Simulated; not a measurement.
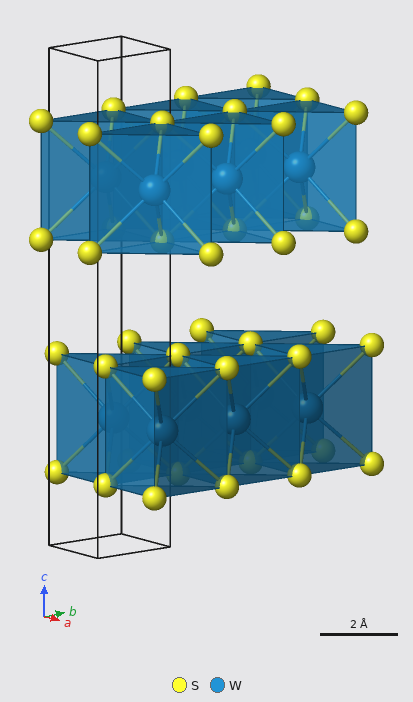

Figure 1. The input geometry (polyhedral view of the cell of the calculation, repeated 2 × 3 × 1, seen slightly off an axis; polyhedra are completed across the faces of the cell).

**Run report: WS$_{2}$, single-point calculation**

WS$_{2}$ (6 atoms in the cell), computed with DFT r2SCAN, scalar-relativistic, plane waves, PAW, no spin polarisation.

The structure was made by swapping elements on the sites of another compound; it need not be a known phase. It belongs to a series of runs on one base structure; here: band edges sought over the zone.

### Input
```yaml
crystal:
  lattice:
    - [3.1812724465, 0.0, 0.0]
    - [-1.5906362232, 2.755062755, 0.0]
    - [0.0, 0.0, 13.0634410125]
  atoms:
    - { symbol: S, position: [0.3333333333, 0.6666666667, 0.6306405135] }
    - { symbol: S, position: [0.6666666667, 0.3333333333, 0.1306405135] }
    - { symbol: S, position: [0.6666666667, 0.3333333333, 0.3693594865] }
    - { symbol: S, position: [0.3333333333, 0.6666666667, 0.8693594865] }
    - { symbol: W, position: [0.3333333333, 0.6666666667, 0.25] }
    - { symbol: W, position: [0.6666666667, 0.3333333333, 0.75] }
basis:
  ecutwfc: 500
kpoints:
  mp_grid: { grid: [12, 12, 2] }
  band_path: { path: [VBM, CBM], npoints: 2 }
hamiltonian:
  xc: r2scan
scf:
  occupations: { method: gaussian, width: 0.02 }
output:
  forces: true
  stress: true
  eigenvalues: true
checkpoint:
  read: start.run
  write: ck
  compress: false
  write_wavefunctions: false
  write_every: 100000
```

Machine: 1 thread of Intel Xeon @ 2.50GHz (Skylake/Cascade Lake), 189 GiB of memory available, shared host.

Launched with:
```bash
dft run input.yaml --threads 1 --pin off --max-ram 2560MiB --backend cpu --events-out ev --progress --plain --runs-dir out
```

### The program's output
```
Engine: dft, x86_64-unknown-linux-gnu
Pseudopotentials: kind: paw
Pseudopotential: S, paw, valence charge 6, recommended cutoff 500 eV (meta_gga), S.paw
Pseudopotential: W, paw, valence charge 14, recommended cutoff 500 eV (meta_gga), W.paw
Functional definition: r2SCAN
  parameter k0 = 0.174
  parameter k1 = 0.065
  parameter a1 = 4.9479
  exchange = r2scan_x(k0 = k0, k1 = k1, a1 = a1)
  correlation = r2scan_c
Crystal: 6 atoms, lattice volume = 114.496 Å³
Basis set: ecut = 500 eV, 2897 PW (Γ), exchange–correlation on 96×96×384 points (64 copies of the dense FFT grid, shifted against one another)
Bands: 32, of which v1, the nominal top of the filled ones, is band 26 counted from 1 (25 counted from 0)
Symmetry: 24 space group operations
Space group: P63/mmc (ITA 194), of the structure as read, at distance tolerance 4.9e-5 Å
k-points: 38 of 288
Non-local potential: S, projectors of the file, l = 0: 2, l = 1: 2, l = 2: 2
Non-local potential: W, projectors of the file, l = 0: 3, l = 1: 2, l = 2: 2, l = 3: 1
PAW form: soft (Blöchl's): semilocal exchange-correlation on the pseudo side does not see the compensation charge
PAW frozen core: S, regenerated for the run's functional (the file was generated under x = pbe(κ = 0.804, μ = 0.2195149727645171), c = pbe(β = 0.06672455060314922))
PAW frozen core: W, regenerated for the run's functional (the file was generated under x = pbe(κ = 0.804, μ = 0.2195149727645171), c = pbe(β = 0.06672455060314922))
PAW one-centre angular grid: S, 302 points (default); XC on 160 Gauss nodes
PAW one-centre angular grid: W, 590 points (default); XC on 160 Gauss nodes
Initial density: read from a saved state, or passed on in memory by an earlier SCF of this step, an earlier step, the calling program or the single point that the run made first
Initial wavefunctions: pseudopotential atomic-orbital guess
Functional: x = r2scan, c = r2scan; τ floored in thin density (d = 2e-4 eV/Å³)
iter 1 solved again at ethr=2.43e-7 eV; its pass at ethr=3.10e-3 eV (dr2=1.27e-4 eV) is discarded
SCF iter   1: F=—  HF=-24423.306226 eV  |F-HF|=—  |Δ(HF+E_count)|=         —  Δρ=8.22e-7  dr2=1.01e-9  dr2_τ=3.81e-11  ethr=2.43e-7  ⟨swp⟩=3.9  Hψ=9389  notcnv=0
eigensolver tolerance schedule: the retry pair's looser diagonalisation over-reported the residual by 125803.34 of it (diagonalisation noise at an unbounded share of the residual, at the tolerance the schedule requests for it); recorded, not acted on — ethr = c·dr2/N_el stays at c = 1.0e-1
preconditioner: auto → Resta (q_TF=auto, 2.392 Å⁻¹)  ε∞=6.6  [insulator: Δε(μ)=1.370 eV  Ē_g=8.830 eV  σ=0.020 eV  W_gap=1.00  n_scr=26 (ndim 8)  ℏωp=20.8 eV  f_vac=0.053  D(μ)=0.00/eV (n_scr^D=0)  ε∞_Penn≈6.6]
SCF iter   2: F=—  HF=-24423.306229 eV  |F-HF|=—  |Δ(HF+E_count)|=   3.18e-6  Δρ=3.62e-7  dr2=1.99e-10  dr2_τ=3.95e-11  ethr=1.93e-12  ⟨swp⟩=8.0  Hψ=5946  notcnv=0
SCF iter   3: F=-24423.306229 eV  HF=-24423.306229 eV  |F-HF|=3.64e-11  |Δ(HF+E_count)|=  1.82e-11  Δρ=2.45e-7  dr2=8.52e-11  dr2_τ=3.07e-12  ethr=1.00e-12  ⟨swp⟩=1.0  Hψ=2584  notcnv=0
SCF 1 converged in 3 iterations: F = -24423.306229 eV  dr2 = 8.52e-11
  greatest PAW one-centre occupation: 0.999 electrons in one spin orbital (limit 2), on the W atom at site 5 (counted from 0), in its partial waves of l = 0
NSCF: frozen V_eff on 28 k-points
NSCF: frozen V_eff on 28 k-points
NSCF: frozen V_eff on 28 k-points
NSCF: frozen V_eff on 5 k-points
NSCF: frozen V_eff on 13 k-points
NSCF: frozen V_eff on 13 k-points
NSCF: frozen V_eff on 13 k-points
NSCF: frozen V_eff on 11 k-points
NSCF: frozen V_eff on 13 k-points
NSCF: frozen V_eff on 7 k-points
NSCF: frozen V_eff on 3 k-points
SCF converged after 3 iterations
Free energy (F): -24423.306229 eV
Harris-Foulkes:  -24423.306229 eV  (|F-HF|=3.64e-11)
Internal energy: -24423.306229 eV  (E = F + TS)
E sigma→0 (E₀):  -24423.306229 eV
Fermi energy:    10.956193 eV
--- Per-component energies (eV) ---
  E_band       = -474.847244
  E_kinetic    = 1332.678694
  E_local      = -4051.799695  (includes V_loc(G=0)·N_el)
  E_nonlocal   = 115.468622
  E_hartree    = 1635.519722
  E_xc         = -866.408385
  E_vxc        = -899.688641  (∫ρ·V_xc dr)
  E_paw        = -19624.366471  (= ΣΔE_a)
  E_vpaw       = -287.149135  (= ΣTr[D̂ρ^β])
  E_aug_tail   = -0.000096  (compensation charges beyond the density's cutoff)
  E_vtau       = 44.603733  (kinetic-family band-sum trace: ∫τ·v_τ [+ j·A + Jᵃ·Aᵃ] dr)
  E_ewald      = -2962.783656
  E_core_change = -1.614965  (= ΣΔE_core)
  E_smearing   = -0.000000  (= −TS)
  E_closure    = 0.000000  (closes the sum)
  Σ components = -24423.306229   (vs F -24423.306229, Δ=0.00e0)
--- Forces (eV/Å), atoms counted from 1 ---
  atom   1  S      0.00000000    -0.00000000    -0.00703795
  atom   2  S      0.00000000     0.00000000    -0.00703795
  atom   3  S      0.00000000     0.00000000     0.00703795
  atom   4  S      0.00000000    -0.00000000     0.00703795
  atom   5  W     -0.00000000    -0.00000000     0.00000000
  atom   6  W      0.00000000     0.00000000     0.00000000
  max |Σ_I F_I| component: 4.63e-18 eV/Å
--- Stress (GPa, compression-positive) ---
        0.054432      -0.000000      -0.000000
       -0.000000       0.054432       0.000000
       -0.000000       0.000000       0.072240
  P = ⅓ Tr σ = 0.0604 GPa (0.604 kbar)
--- Band table (eV; the first three rows and the last of 38) ---
  k-point 0: bands = ["-66.1459", "-66.1459", "-29.7811", "-29.7810", "-29.6251", "-29.6251", "-29.6251", "-29.6251", "-5.8166", "-5.7129", "-4.1213", "-3.9143", "2.7955", "3.4261", "6.6703", "6.6703", "6.6764", "6.6764", "6.7985", "7.9501", "7.9501", "7.9720", "7.9720", "8.3823", "9.3519", "10.2714", "12.8155", "12.8155", "12.8205", "12.8205", "12.9332", "12.9332"]
  k-point 1: bands = ["-66.1459", "-66.1459", "-29.7810", "-29.7810", "-29.6251", "-29.6251", "-29.6251", "-29.6251", "-5.7673", "-5.7673", "-4.0163", "-4.0163", "3.0824", "3.0824", "6.6733", "6.6733", "6.6733", "6.6733", "7.4727", "7.4727", "7.9610", "7.9610", "7.9610", "7.9610", "9.9605", "9.9605", "12.8156", "12.8156", "12.8156", "12.8156", "12.9774", "12.9774"]
  k-point 2: bands = ["-66.1447", "-66.1447", "-29.7765", "-29.7765", "-29.6497", "-29.6497", "-29.6308", "-29.6308", "-5.6972", "-5.5936", "-4.0758", "-3.8754", "2.9369", "3.5670", "6.3679", "6.3783", "6.5601", "6.7842", "6.7930", "7.4163", "7.7644", "7.7887", "8.0325", "8.6645", "9.3426", "10.0928", "12.6751", "12.7250", "12.7741", "12.8196", "12.8223", "12.9155"]
  k-point 37: bands = ["-66.1247", "-66.1247", "-29.8922", "-29.8922", "-29.8564", "-29.8564", "-29.7044", "-29.7044", "-3.2412", "-3.2412", "-3.1101", "-3.1101", "3.7166", "3.7166", "4.1301", "4.1301", "5.0482", "5.0482", "5.5874", "5.5874", "6.3768", "6.3768", "7.2241", "7.2241", "9.7122", "9.7122", "11.6436", "11.6436", "13.2773", "13.2773", "14.0137", "14.0137"]
```

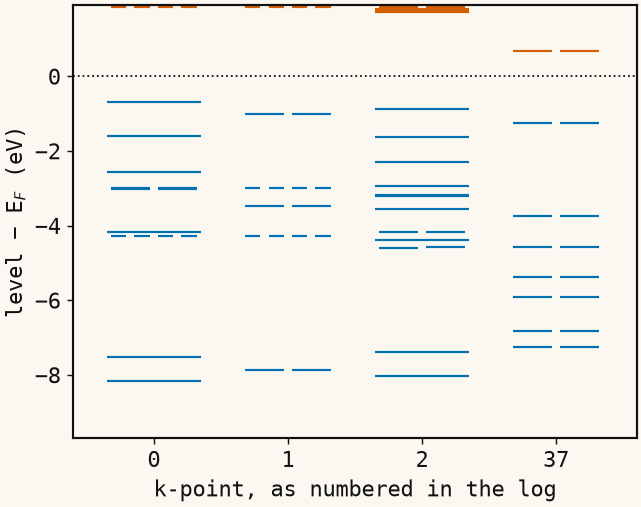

Figure 2. Kohn–Sham levels near the Fermi level (dotted) at the few k-points that the log prints; levels within 0.02 eV of each other stand side by side. Among these points the highest filled and lowest empty levels are 1.37 eV apart, which is the gap on the mesh.

### Key numbers

```json
{"quantity": "outcome", "value": "converged"}
{"quantity": "space group (tolerance 0.01 Å)", "value": "P6₃/mmc (194)"}
{"quantity": "electrons treated", "value": "52"}
{"quantity": "free energy", "value": "−24423.3062 eV"}
{"quantity": "Fermi energy", "value": "10.956 eV"}
{"quantity": "gap on the k-point mesh", "value": "1.37 eV"}
{"quantity": "gap on the band path", "value": "1.37 eV"}
{"quantity": "pressure", "value": "0.06 GPa"}
{"quantity": "largest force (length of the vector)", "value": "0.007 eV/Å"}
{"quantity": "wall time", "value": "86 s"}
{"quantity": "peak memory", "value": "0.67 GiB"}
```

### Remarks

Spin–orbit coupling is left out, which matters for W.
